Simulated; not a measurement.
# Zr6Al2Fe: one candidate structure, part 2 of 3

Aim: relax Zr6Al2Fe from this start, structure reported for this formula (P-62m, No. 189), and see where it ends.

DFT PBE, scalar-relativistic, plane waves, PAW. Earlier steps stand in the parts before.

## Step 3: The relaxation

Input file input.yaml:

```yaml
crystal:
  lattice:
    - [7.920701119, 0.0, 0.0]
    - [-3.9603505595, 6.8595283848, 0.0]
    - [0.0, 0.0, 3.3603]
  atoms:
    - { symbol: Zr, position: [0.2531, 0.0, 0.5] }
    - { symbol: Zr, position: [0.7469, 0.7469, 0.5] }
    - { symbol: Zr, position: [0.0, 0.2531, 0.5] }
    - { symbol: Zr, position: [0.6035, 0.0, 0.0] }
    - { symbol: Zr, position: [0.3965, 0.3965, 0.0] }
    - { symbol: Zr, position: [0.0, 0.6035, 0.0] }
    - { symbol: Al, position: [0.3333333333, 0.6666666667, 0.5] }
    - { symbol: Al, position: [0.6666666667, 0.3333333333, 0.5] }
    - { symbol: Fe, position: [0.0, 0.0, 0.0] }
basis:
  ecutwfc: 420
kpoints:
  mp_grid: { grid: [6, 6, 12] }
hamiltonian:
  xc: pbe
scf:
  occupations: { method: gaussian, width: 0.1 }
output:
  forces: true
  stress: true
  eigenvalues: true
relax:
  adjacent_minimum: "off"
  f_tol: 0.01
  max_steps: 80
  cell: { stress_tol: 0.05 }
```

Launch:

```bash
$ dft run input.yaml --threads 1 --pin off --max-ram 2560MiB --backend cpu --events-out ev --progress --plain --runs-dir out
```

The program printed:

```text
Warning: RAYON_NUM_THREADS=1 ignored (pool sized by the plan → 1); use --threads N
Engine: dft, x86_64-unknown-linux-gnu
Pseudopotentials: kind: paw
Pseudopotential: Zr, paw, valence charge 12, recommended cutoff 420 eV (normal), Zr.paw
Pseudopotential: Al, paw, valence charge 3, recommended cutoff 420 eV (normal), Al.paw
Pseudopotential: Fe, paw, valence charge 16, recommended cutoff 420 eV (normal), Fe.paw
Functional definition: PBE
  parameter kappa = 0.804
  parameter beta = 0.06672455060314922
  exchange = pbe_x(kappa = kappa, mu = beta*pi^2/3)
  correlation = pbe_c(beta = beta)
Crystal: 9 atoms, lattice volume = 182.573 Å³
Basis set: ecut = 420 eV, 3617 PW (Γ), exchange–correlation on 108×108×48 points (8 copies of the dense FFT grid, shifted against one another)
Bands: 57, of which v1, the nominal top of the filled ones, is band 47 counted from 1 (46 counted from 0)
Symmetry: 12 space group operations
Space group: P-62m (ITA 189), of the structure as read, at distance tolerance 5.7e-5 Å
k-points: 49 of 432 (time reversal used)
Non-local potential: Zr, projectors of the file, l = 0: 3, l = 1: 2, l = 2: 2, l = 3: 2
Non-local potential: Al, projectors of the file, l = 0: 2, l = 1: 2, l = 2: 1
Non-local potential: Fe, projectors of the file, l = 0: 3, l = 1: 2, l = 2: 3, l = 3: 1
PAW form: soft (Blöchl's): semilocal exchange-correlation on the pseudo side does not see the compensation charge
PAW one-centre angular grid: Zr, 590 points (default); XC on 64 Gauss nodes
PAW one-centre angular grid: Al, 110 points (default); XC on 64 Gauss nodes
PAW one-centre angular grid: Fe, 590 points (default); XC on 64 Gauss nodes
Initial density: superposition of atomic densities (neutral atoms: chi_scale 0, normalization atom), corrected by the library's trained network
Initial wavefunctions: pseudopotential atomic-orbital guess
Functional: x = pbe(κ = 0.804, μ = 0.2195149727645171), c = pbe(β = 0.06672455060314922)
SCF iter   1: F=—  HF=-30661.274924 eV  |F-HF|=—  |Δ(HF+E_count)|=         —  Δρ=2.85e-3  dr2=9.58e-3  ethr=1.77e-3  ⟨swp⟩=5.7  Hψ=9833  notcnv=0
preconditioner: auto → Kerker (q_TF=auto, 2.443 Å⁻¹)  [metal: Δε(μ)=0.006 eV  Ē_g=3.191 eV  σ=0.100 eV  W_gap=0.03  n_scr=44 (ndim 8)  ℏωp=16.9 eV  f_vac=0.000  D(μ)=12.62/eV (n_scr^D=128)]
SCF iter   2: F=—  HF=-30661.280049 eV  |F-HF|=—  |Δ(HF+E_count)|=   5.13e-3  Δρ=2.54e-3  dr2=1.17e-2  ethr=1.02e-5  ⟨swp⟩=2.0  Hψ=4098  notcnv=0
SCF iter   3: F=—  HF=-30661.279899 eV  |F-HF|=—  |Δ(HF+E_count)|=   1.50e-4  Δρ=1.29e-3  dr2=2.98e-3  ethr=1.02e-5  ⟨swp⟩=1.0  Hψ=2670  notcnv=0
SCF iter   4: F=—  HF=-30661.279955 eV  |F-HF|=—  |Δ(HF+E_count)|=   5.63e-5  Δρ=6.46e-4  dr2=7.25e-4  ethr=3.17e-6  ⟨swp⟩=2.0  Hψ=3282  notcnv=0
SCF iter   5: F=—  HF=-30661.279932 eV  |F-HF|=—  |Δ(HF+E_count)|=   2.29e-5  Δρ=3.15e-4  dr2=1.81e-4  ethr=7.71e-7  ⟨swp⟩=1.0  Hψ=2670  notcnv=0
SCF iter   6: F=—  HF=-30661.279926 eV  |F-HF|=—  |Δ(HF+E_count)|=   6.47e-6  Δρ=1.02e-4  dr2=1.78e-5  ethr=1.93e-7  ⟨swp⟩=1.2  Hψ=2678  notcnv=0
SCF iter   7: F=—  HF=-30661.280088 eV  |F-HF|=—  |Δ(HF+E_count)|=   1.62e-4  Δρ=3.61e-5  dr2=2.46e-6  ethr=1.89e-8  ⟨swp⟩=1.3  Hψ=2726  notcnv=0
SCF iter   8: F=-30661.280088 eV  HF=-30661.280088 eV  |F-HF|=4.00e-11  |Δ(HF+E_count)|=   1.07e-7  Δρ=2.17e-6  dr2=6.66e-9  ethr=1.06e-10  ⟨swp⟩=7.7  Hψ=11533  notcnv=0
SCF 1 converged in 8 iterations: F = -30661.280088 eV  dr2 = 6.66e-9
relax step   1: F+E_penalty+E_count = -30661.28008777 eV  Δ(F+E_penalty+E_count) = +0.000e0 eV  max|allowed force component| = 3.543e-1 eV/Å  Δτ_max = 0.0000 Å  P = -0.740 GPa  Ω = 182.573 Å³  (8 SCF iters, dr2 threshold 1.00e-7 eV, accepted)
Crystal: 9 atoms, lattice volume = 181.302 Å³
Basis set: ecut = 420 eV, 3581 PW (Γ), exchange–correlation on 108×108×48 points (8 copies of the dense FFT grid, shifted against one another)
Initial density: handed on by an earlier stage of this run
Initial wavefunctions: those handed on with the density
iter 1 solved again at ethr=1.27e-3 eV; its pass at ethr=3.10e-3 eV (dr2=1.19e0 eV) is discarded
SCF iter   1: F=—  HF=-30661.360789 eV  |F-HF|=—  |Δ(HF+E_count)|=         —  Δρ=1.85e-2  dr2=1.19e0  ethr=1.27e-3  ⟨swp⟩=1.0  Hψ=12971  notcnv=0
preconditioner: auto → Kerker (q_TF=auto, 2.445 Å⁻¹)  [metal: Δε(μ)=0.003 eV  Ē_g=3.273 eV  σ=0.100 eV  W_gap=0.02  n_scr=44 (ndim 8)  ℏωp=17.0 eV  f_vac=0.000  D(μ)=11.19/eV (n_scr^D=128)]
SCF iter   2: F=—  HF=-30661.323545 eV  |F-HF|=—  |Δ(HF+E_count)|=   3.72e-2  Δρ=7.89e-3  dr2=2.97e-1  ethr=1.27e-3  ⟨swp⟩=1.9  Hψ=2982  notcnv=0
SCF iter   3: F=—  HF=-30661.307738 eV  |F-HF|=—  |Δ(HF+E_count)|=   1.58e-2  Δρ=8.28e-4  dr2=4.65e-3  ethr=3.16e-4  ⟨swp⟩=1.0  Hψ=2794  notcnv=0
SCF iter   4: F=—  HF=-30661.307601 eV  |F-HF|=—  |Δ(HF+E_count)|=   1.36e-4  Δρ=5.38e-4  dr2=5.99e-4  ethr=4.95e-6  ⟨swp⟩=2.0  Hψ=3237  notcnv=0
SCF iter   5: F=—  HF=-30661.307721 eV  |F-HF|=—  |Δ(HF+E_count)|=   1.19e-4  Δρ=1.39e-4  dr2=6.70e-5  ethr=6.38e-7  ⟨swp⟩=1.9  Hψ=2906  notcnv=0
SCF iter   6: F=—  HF=-30661.307717 eV  |F-HF|=—  |Δ(HF+E_count)|=   3.03e-6  Δρ=2.85e-5  dr2=1.67e-6  ethr=7.12e-8  ⟨swp⟩=1.1  Hψ=2769  notcnv=0
SCF iter   7: F=—  HF=-30661.307717 eV  |F-HF|=—  |Δ(HF+E_count)|=   8.35e-8  Δρ=2.10e-5  dr2=1.04e-6  ethr=9.57e-10  ⟨swp⟩=7.6  Hψ=11014  notcnv=0
SCF iter   8: F=-30661.307717 eV  HF=-30661.307717 eV  |F-HF|=3.52e-8  |Δ(HF+E_count)|=   5.23e-8  Δρ=4.03e-6  dr2=3.94e-8  ethr=9.57e-10  ⟨swp⟩=3.8  Hψ=7882  notcnv=0
SCF 2 converged in 8 iterations: F = -30661.307717 eV  dr2 = 3.94e-8
relax step   2: F+E_penalty+E_count = -30661.30771732 eV  Δ(F+E_penalty+E_count) = -2.763e-2 eV  max|allowed force component| = 2.202e-1 eV/Å  Δτ_max = 0.0527 Å  P = +0.509 GPa  Ω = 181.302 Å³  energy of the carried Pulay correction = +2.531e-4 eV  (8 SCF iters, dr2 threshold 9.00e-7 eV, accepted)
Crystal: 9 atoms, lattice volume = 181.922 Å³
iter 1 solved again at ethr=2.44e-4 eV; its pass at ethr=3.10e-3 eV (dr2=2.30e-1 eV) is discarded
SCF iter   1: F=—  HF=-30661.326127 eV  |F-HF|=—  |Δ(HF+E_count)|=         —  Δρ=7.84e-3  dr2=2.28e-1  ethr=2.44e-4  ⟨swp⟩=1.0  Hψ=12131  notcnv=0
preconditioner: auto → Kerker (q_TF=auto, 2.444 Å⁻¹)  [metal: Δε(μ)=0.007 eV  Ē_g=3.225 eV  σ=0.100 eV  W_gap=0.04  n_scr=44 (ndim 8)  ℏωp=17.0 eV  f_vac=0.000  D(μ)=11.92/eV (n_scr^D=128)]
SCF iter   2: F=—  HF=-30661.319887 eV  |F-HF|=—  |Δ(HF+E_count)|=   6.24e-3  Δρ=3.73e-3  dr2=6.46e-2  ethr=2.43e-4  ⟨swp⟩=1.0  Hψ=2793  notcnv=0
SCF iter   3: F=—  HF=-30661.316785 eV  |F-HF|=—  |Δ(HF+E_count)|=   3.10e-3  Δρ=4.41e-4  dr2=1.01e-3  ethr=6.87e-5  ⟨swp⟩=1.0  Hψ=2793  notcnv=0
SCF iter   4: F=—  HF=-30661.316757 eV  |F-HF|=—  |Δ(HF+E_count)|=   2.79e-5  Δρ=1.91e-4  dr2=7.40e-5  ethr=1.07e-6  ⟨swp⟩=2.0  Hψ=3047  notcnv=0
SCF iter   5: F=—  HF=-30661.316913 eV  |F-HF|=—  |Δ(HF+E_count)|=   1.56e-4  Δρ=3.27e-5  dr2=2.82e-6  ethr=7.87e-8  ⟨swp⟩=1.7  Hψ=2875  notcnv=0
SCF iter   6: F=-30661.316913 eV  HF=-30661.316913 eV  |F-HF|=9.75e-8  |Δ(HF+E_count)|=   1.48e-7  Δρ=1.04e-5  dr2=1.47e-7  ethr=9.57e-10  ⟨swp⟩=6.5  Hψ=10559  notcnv=0
the search or the solves at the SCF's close seem to have found levels that the self-consistency loop had missed (the run counts 1). By its estimate they hold under 1e-12 electrons; where the run keeps them, the occupations were computed again with them
SCF 3 converged in 6 iterations: F = -30661.316913 eV  dr2 = 1.47e-7
relax step   3: F+E_penalty+E_count = -30661.31691298 eV  Δ(F+E_penalty+E_count) = -9.196e-3 eV  max|allowed force component| = 2.238e-2 eV/Å  Δτ_max = 0.0192 Å  P = -0.091 GPa  Ω = 181.922 Å³  energy of the carried Pulay correction = +1.295e-4 eV  (6 SCF iters, dr2 threshold 9.00e-7 eV, accepted)
Crystal: 9 atoms, lattice volume = 181.757 Å³
iter 1 solved again at ethr=9.18e-7 eV; its pass at ethr=3.10e-3 eV (dr2=8.63e-4 eV) is discarded
SCF iter   1: F=—  HF=-30661.316995 eV  |F-HF|=—  |Δ(HF+E_count)|=         —  Δρ=3.88e-4  dr2=8.93e-4  ethr=9.18e-7  ⟨swp⟩=2.3  Hψ=11980  notcnv=0
preconditioner: auto → Kerker (q_TF=auto, 2.444 Å⁻¹)  [metal: Δε(μ)=0.003 eV  Ē_g=3.234 eV  σ=0.100 eV  W_gap=0.02  n_scr=44 (ndim 8)  ℏωp=17.0 eV  f_vac=0.000  D(μ)=11.77/eV (n_scr^D=128)]
SCF iter   2: F=—  HF=-30661.316955 eV  |F-HF|=—  |Δ(HF+E_count)|=   3.96e-5  Δρ=2.17e-4  dr2=3.16e-4  ethr=9.18e-7  ⟨swp⟩=1.0  Hψ=2793  notcnv=0
SCF iter   3: F=—  HF=-30661.316931 eV  |F-HF|=—  |Δ(HF+E_count)|=   2.45e-5  Δρ=1.80e-5  dr2=1.61e-6  ethr=3.36e-7  ⟨swp⟩=1.0  Hψ=2795  notcnv=0
SCF iter   4: F=—  HF=-30661.317087 eV  |F-HF|=—  |Δ(HF+E_count)|=   1.57e-4  Δρ=1.30e-5  dr2=2.93e-7  ethr=1.71e-9  ⟨swp⟩=2.0  Hψ=3740  notcnv=0
iter 5 did not close the SCF: its close was put off for the readings that it lacked (scf_convergence_deferred on its scf_iter line)
SCF iter   5: F=-30661.317087 eV  HF=-30661.317087 eV  |F-HF|=3.15e-8  |Δ(HF+E_count)|=   3.08e-8  Δρ=5.05e-6  dr2=3.85e-8  ethr=3.12e-10  ⟨swp⟩=2.0  Hψ=3337  notcnv=0
SCF iter   6: F=-30661.317087 eV  HF=-30661.317087 eV  |F-HF|=3.06e-9  |Δ(HF+E_count)|=   1.85e-9  Δρ=1.46e-6  dr2=3.88e-9  ethr=4.09e-11  ⟨swp⟩=2.6  Hψ=8274  notcnv=0
SCF 4 converged in 6 iterations: F = -30661.317087 eV  dr2 = 3.88e-9
relax step   4: F+E_penalty+E_count = -30661.31708744 eV  Δ(F+E_penalty+E_count) = -1.745e-4 eV  max|allowed force component| = 3.398e-3 eV/Å  Δτ_max = 0.0017 Å  P = +0.022 GPa  Ω = 181.757 Å³  energy of the carried Pulay correction = +1.622e-4 eV  (6 SCF iters, dr2 threshold 6.82e-8 eV, accepted)
Initial wavefunctions: pseudopotential atomic-orbital guess (no wavefunctions were taken with the density)
iter 1 solved again at ethr=6.68e-6 eV; its pass at ethr=3.10e-3 eV (dr2=6.28e-3 eV) is discarded
SCF iter   1: F=—  HF=-30661.316723 eV  |F-HF|=—  |Δ(HF+E_count)|=         —  Δρ=1.27e-4  dr2=7.06e-7  ethr=6.68e-6  ⟨swp⟩=2.3  Hψ=14213  notcnv=0
eigensolver tolerance schedule: the retry pair's looser diagonalisation over-reported the residual by 8896.97 of it (diagonalisation noise at an unbounded share of the residual, at the tolerance the schedule requests for it); recorded, not acted on — ethr = c·dr2/N_el stays at c = 1.0e-1
preconditioner: auto → Kerker (q_TF=auto, 2.444 Å⁻¹)  [metal: Δε(μ)=0.002 eV  Ē_g=3.234 eV  σ=0.100 eV  W_gap=0.01  n_scr=44 (ndim 8)  ℏωp=17.0 eV  f_vac=0.000  D(μ)=11.79/eV (n_scr^D=128)]
SCF iter   2: F=—  HF=-30661.316942 eV  |F-HF|=—  |Δ(HF+E_count)|=   2.19e-4  Δρ=6.40e-5  dr2=1.72e-7  ethr=7.51e-10  ⟨swp⟩=3.0  Hψ=6964  notcnv=0
SCF iter   3: F=—  HF=-30661.316960 eV  |F-HF|=—  |Δ(HF+E_count)|=   1.82e-5  Δρ=9.52e-6  dr2=4.77e-9  ethr=1.83e-10  ⟨swp⟩=1.0  Hψ=2793  notcnv=0
SCF iter   4: F=—  HF=-30661.316960 eV  |F-HF|=—  |Δ(HF+E_count)|=   4.05e-7  Δρ=1.02e-6  dr2=2.99e-10  ethr=5.08e-12  ⟨swp⟩=2.2  Hψ=4578  notcnv=0
iter 5 did not close the SCF: its close was put off for the readings that it lacked (scf_convergence_deferred on its scf_iter line)
SCF iter   5: F=-30661.316960 eV  HF=-30661.316960 eV  |F-HF|=1.46e-11  |Δ(HF+E_count)|=  3.35e-10  Δρ=3.91e-7  dr2=5.15e-11  ethr=1.00e-12  ⟨swp⟩=1.0  Hψ=2793  notcnv=0
SCF iter   6: F=-30661.316960 eV  HF=-30661.316960 eV  |F-HF|=3.64e-12  |Δ(HF+E_count)|=  1.82e-11  Δρ=1.15e-7  dr2=3.95e-12  ethr=1.00e-12  ⟨swp⟩=2.6  Hψ=8414  notcnv=0
SCF 5 converged in 6 iterations: F = -30661.316960 eV  dr2 = 3.95e-12
relax step   5: F+E_penalty+E_count = -30661.31696042 eV  Δ(F+E_penalty+E_count) = +1.270e-4 eV  max|allowed force component| = 3.344e-3 eV/Å  Δτ_max = 0.0000 Å  P = +0.022 GPa  Ω = 181.757 Å³  stress off target by 2.28e-2 GPa  SCF on the basis re-selected at this cell (its energy is not comparable with the rows above)  (6 SCF iters)
basis re-selected at this cell: Δ(F+E_penalty+E_count) = +1.270e-4 eV, ΔP = -0.000 GPa vs the last step (what re-selecting the basis moved, of the pressure what is left beyond the Pulay correction that the steps carried, after the strain that the cell walked since its last selection, with what the two solves' SCF thresholds leave and, on support functions, any second-order correction that the steps lacked; it is no measure of the basis error at this ecutwfc). This SCF's stress stands 2.28e-2 GPa from its target on what of the cell is left free (relax.cell.stress_tol is 5.00e-2 GPa) and its largest allowed force component is 3.34e-3 eV/Å (relax.f_tol is 1.00e-2 eV/Å): within both
SCF converged after 6 iterations
Free energy (F): -30661.316960 eV
Harris-Foulkes:  -30661.316960 eV  (|F-HF|=3.64e-12)
Internal energy: -30661.258004 eV  (E = F + TS)
E sigma→0 (E₀):  -30661.287482 eV
Entropy (-TS):   -0.058956 eV (-6.551 meV/atom)
Fermi energy:    13.000373 eV
--- Per-component energies (eV) ---
  E_band       = -878.558402
  E_kinetic    = 2399.831917
  E_local      = -8357.537334  (includes V_loc(G=0)·N_el)
  E_nonlocal   = 716.885191
  E_hartree    = 3254.571174
  E_xc         = -1168.677116
  E_vxc        = -1357.039977  (∫ρ·V_xc dr)
  E_paw        = -20025.383870  (= ΣΔE_a)
  E_vpaw       = -789.841465  (= ΣTr[D̂ρ^β])
  E_aug_tail   = 0.000992  (compensation charges beyond the density's cutoff)
  E_ewald      = -7480.948959
  E_smearing   = -0.058956  (= −TS)
  E_closure    = 0.000000  (closes the sum)
  Σ components = -30661.316960   (vs F -30661.316960, Δ=0.00e0)
--- Forces (eV/Å), atoms counted from 1 ---
  atom   1  Zr    -0.00334365    -0.00000000    -0.00000000
  atom   2  Zr     0.00167183     0.00289569     0.00000000
  atom   3  Zr     0.00167183    -0.00289569     0.00000000
  atom   4  Zr    -0.00142353    -0.00000000    -0.00000000
  atom   5  Zr     0.00071177     0.00123281     0.00000000
  atom   6  Zr     0.00071177    -0.00123281     0.00000000
  atom   7  Al     0.00000000     0.00000000     0.00000000
  atom   8  Al     0.00000000     0.00000000     0.00000000
  atom   9  Fe    -0.00000000    -0.00000000    -0.00000000
  max |Σ_I F_I| component: 2.98e-17 eV/Å
--- Stress (GPa, compression-positive) ---
        0.022836       0.000000      -0.000000
        0.000000       0.022836       0.000000
       -0.000000       0.000000       0.019961
  P = ⅓ Tr σ = 0.0219 GPa (0.219 kbar)
--- Band table (eV; the first three rows and the last of 49) ---
  k-point 0: bands = ["-73.4822", "-39.6315", "-39.5478", "-39.5478", "-35.5879", "-35.5704", "-35.5704", "-35.3370", "-35.3318", "-35.3318", "-13.8366", "-13.8358", "-13.8040", "-13.8040", "-13.6916", "-13.6916", "-13.4378", "-13.4378", "-13.4210", "-13.3769", "-13.3428", "-13.3428", "-13.2508", "-13.2204", "-13.2204", "-13.2097", "-13.2097", "-13.1428", "5.9162", "7.6765", "8.9590", "9.6995", "9.6995", "10.0725", "10.3246", "10.3246", "10.8205", "10.8205", "11.6556", "11.6556", "11.6752", "11.7818", "11.7818", "12.8526", "12.8526", "13.8935", "13.9711", "14.0675", "14.0675", "14.1624", "14.2700", "14.2700", "14.5370", "14.5370", "14.7202", "14.7915", "15.2243"]
  k-point 1: bands = ["-73.4822", "-39.6327", "-39.5475", "-39.5475", "-35.5848", "-35.5683", "-35.5683", "-35.3354", "-35.3300", "-35.3300", "-13.8272", "-13.8262", "-13.7967", "-13.7967", "-13.6925", "-13.6925", "-13.4667", "-13.4667", "-13.4439", "-13.3809", "-13.3393", "-13.3393", "-13.2545", "-13.2474", "-13.2474", "-13.2049", "-13.2049", "-13.1732", "6.0297", "7.7246", "9.0548", "9.8039", "9.8039", "10.1627", "10.4435", "10.4435", "10.8558", "10.8558", "11.6192", "11.6192", "11.7517", "11.8006", "11.8006", "12.8081", "12.8081", "13.5363", "13.6627", "13.7994", "13.7994", "14.1522", "14.1816", "14.1816", "14.6173", "14.6394", "14.6394", "14.8164", "15.1596"]
  k-point 2: bands = ["-73.4820", "-39.6359", "-39.5467", "-39.5467", "-35.5763", "-35.5625", "-35.5625", "-35.3310", "-35.3251", "-35.3251", "-13.8007", "-13.7994", "-13.7789", "-13.7789", "-13.6967", "-13.6967", "-13.5397", "-13.5397", "-13.5028", "-13.3968", "-13.3340", "-13.3340", "-13.2977", "-13.2977", "-13.2657", "-13.2540", "-13.2124", "-13.2124", "6.3608", "7.8632", "9.3220", "10.0599", "10.0599", "10.4059", "10.6979", "10.6979", "10.9713", "10.9713", "11.6547", "11.6547", "11.7974", "11.7974", "11.9109", "12.7027", "12.7027", "12.9011", "13.1016", "13.3219", "13.3219", "13.8209", "13.9356", "13.9356", "14.2131", "14.8435", "14.8435", "14.9277", "15.2925"]
  k-point 48: bands = ["-73.4816", "-39.6488", "-39.5434", "-39.5434", "-35.5399", "-35.5399", "-35.5390", "-35.3136", "-35.3048", "-35.3048", "-13.8603", "-13.8321", "-13.8321", "-13.7808", "-13.7710", "-13.7710", "-13.6345", "-13.6147", "-13.6147", "-13.4524", "-13.4524", "-13.4508", "-13.4014", "-13.4014", "-13.3599", "-13.3321", "-13.2503", "-13.2503", "8.7122", "8.7122", "9.8813", "9.8813", "10.0687", "10.2767", "11.1008", "11.1008", "11.4632", "11.4632", "11.6041", "11.7433", "11.7433", "11.9027", "12.2678", "12.2847", "12.2847", "12.3143", "12.6319", "12.6319", "12.9998", "12.9998", "13.2299", "13.4096", "14.7632", "14.7632", "14.7815", "14.7815", "15.5821"]
--- Relaxed structure (4 steps of the walk, 4 accepted, 1 SCFs on fresh bases) ---
  F+E_penalty+E_count = -30661.31696042 eV   max|allowed force component| = 3.344e-3 eV/Å   (the final SCF, on the basis selected at the relaxed cell)
  cell:  # Å, volume = 181.7572 Å³
    - [7.9609331767630405, -7.444426146804405e-19, 1.381228664444683e-18]
    - [-3.9804665883815202, 6.894370368907146, -6.906143322223424e-19]
    - [5.859762426854763e-19, -4.182904887792271e-34, 3.3115638126338798]
  atoms:
    - { symbol: Zr, position: [0.24874588935668995, 1.6200927592298026e-19, 0.5] }
    - { symbol: Zr, position: [0.7512541106433102, 0.7512541106433102, 0.5] }
    - { symbol: Zr, position: [2.7718772377260084e-17, 0.24874588935669, 0.5] }
    - { symbol: Zr, position: [0.6010714673951583, 1.6200927592298033e-19, 1.0592256570566712e-19] }
    - { symbol: Zr, position: [0.39892853260484207, 0.39892853260484207, -5.2961282852833656e-20] }
    - { symbol: Zr, position: [-5.551115123125783e-17, 0.6010714673951582, -5.296128285283361e-20] }
    - { symbol: Al, position: [0.33333333333333337, 0.6666666666666669, 0.5] }
    - { symbol: Al, position: [0.666666666666667, 0.33333333333333337, 0.5] }
    - { symbol: Fe, position: [8.366623427635698e-20, 1.6200927592298021e-19, 2.719855229950367e-34] }
```

Run time: 3.7 min. Hardware: 1 thread of Intel Xeon Platinum 8259CL at 2.50GHz (Skylake/Cascade Lake), shared host; peak memory 0.74 GiB.

The steps of the relaxation:

```csv
step,E - E(step 1) (eV/cell),largest force component (eV/Å),pressure (GPa),volume (Å³)
1,0.0000,0.3543,-0.74,182.57
2,-0.0276,0.2202,0.51,181.30
3,-0.0368,0.0224,-0.09,181.92
4,-0.0370,0.0034,0.02,181.76
5,-0.0369,0.0033,0.02,181.76
```

Step 1 is the start. Step 5 repeats the geometry before it on a plane-wave basis chosen anew for that cell, so its energy need not be comparable with the rows above.

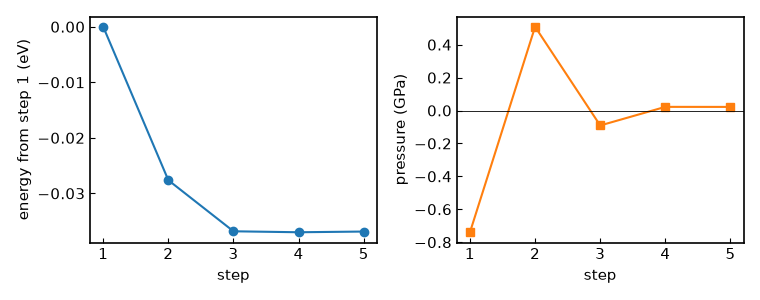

Energy and pressure along the relaxation.

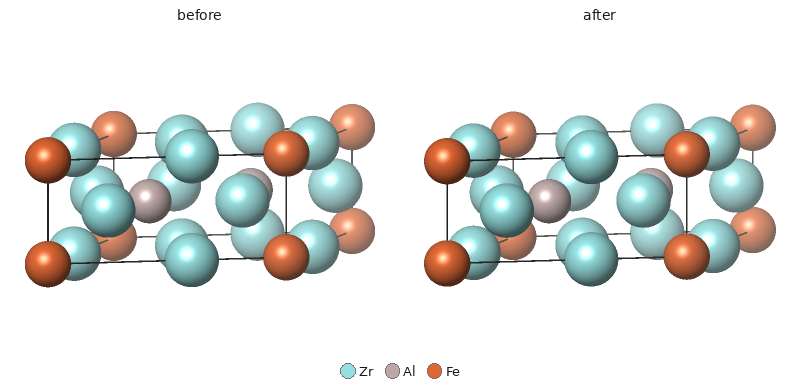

The structure before (left) and after (right) the relaxation, drawn at the same scale. The change is too small to see at this scale.

|  | before | after | change |
| --- | --- | --- | --- |
| a (Å) | 7.921 | 7.961 | +0.5 % |
| b (Å) | 7.921 | 7.961 | +0.5 % |
| c (Å) | 3.360 | 3.312 | -1.5 % |
| volume (Å³/atom) | 20.29 | 20.20 | -0.4 % |
| shortest distance (Å) | 2.616 | 2.581 | -1.3 % |
| space group (0.01 Å) | P-62m | P-62m | same |

Forces and stress were held to the start's 12 operations: a distortion of lower symmetry was not tested.

(Part 2 of 3 ends here.)
